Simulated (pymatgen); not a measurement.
# LiScSi₂O₆ seen with X-rays and with neutrons

LiScSi₂O₆ in the monoclinic space group C2/c; a = 9.838 Å, b = 9.092 Å, c = 5.249 Å and β = 110.1°. The two patterns below are simulations from the same structure, for Co Kα radiation (1.7903 Å) and neutrons of 1.909 Å (without magnetic scattering). The axis d doesn’t depend on the wavelength, so lines of the same planes stand at the same place.

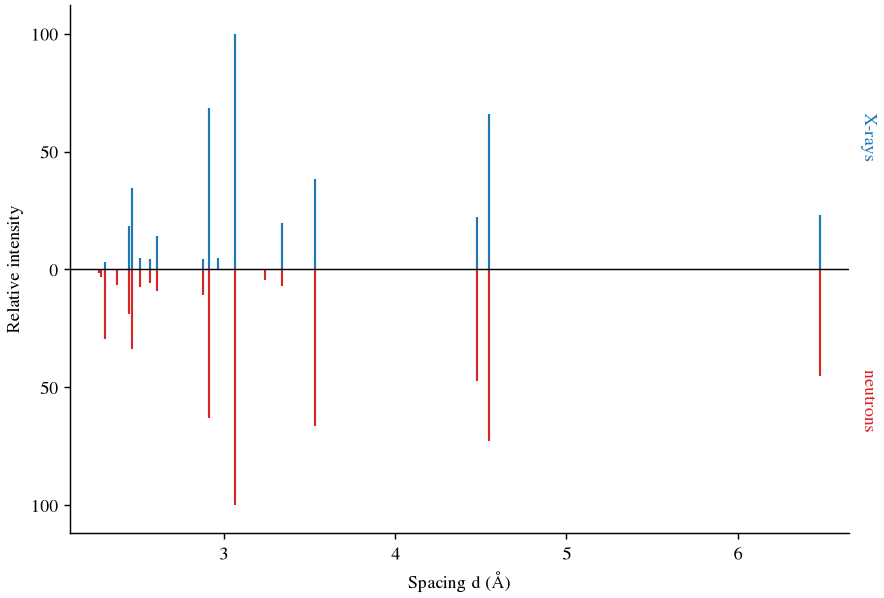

(221̄), at d = 3.068 Å, is the strongest line with both in the range shown. (111) goes from 38 % with X-rays to 66 % with neutrons. X-rays scatter from electrons, so Sc with 21 of them outweighs Li with 3, and the atoms' scattering falls off towards small d. Neutrons scatter from nuclei, without such a fall-off, and with scattering lengths that have nothing to do with the number of electrons: 12.3 fm for Sc, 4.1 fm for Si, 5.8 fm for O and −1.9 fm for Li. The negative sign of Li means a phase opposite to that of the other nuclei. The X-ray pattern was computed with B factors of 1.5 to 2.0 Å², the neutron pattern with B factors of 0.5 to 0.8 Å². Both patterns are scaled to their strongest line in the range shown; lines under about 2 % are missing.

Measured cost of the runs behind these results (pymatgen, LiScSi2O6), all on 1 thread of Arm Neoverse V2, shared host:

| run | wall time |
| --- | --- |
| X-ray powder pattern | 1.2 s |
| neutron powder pattern | 1.2 s |
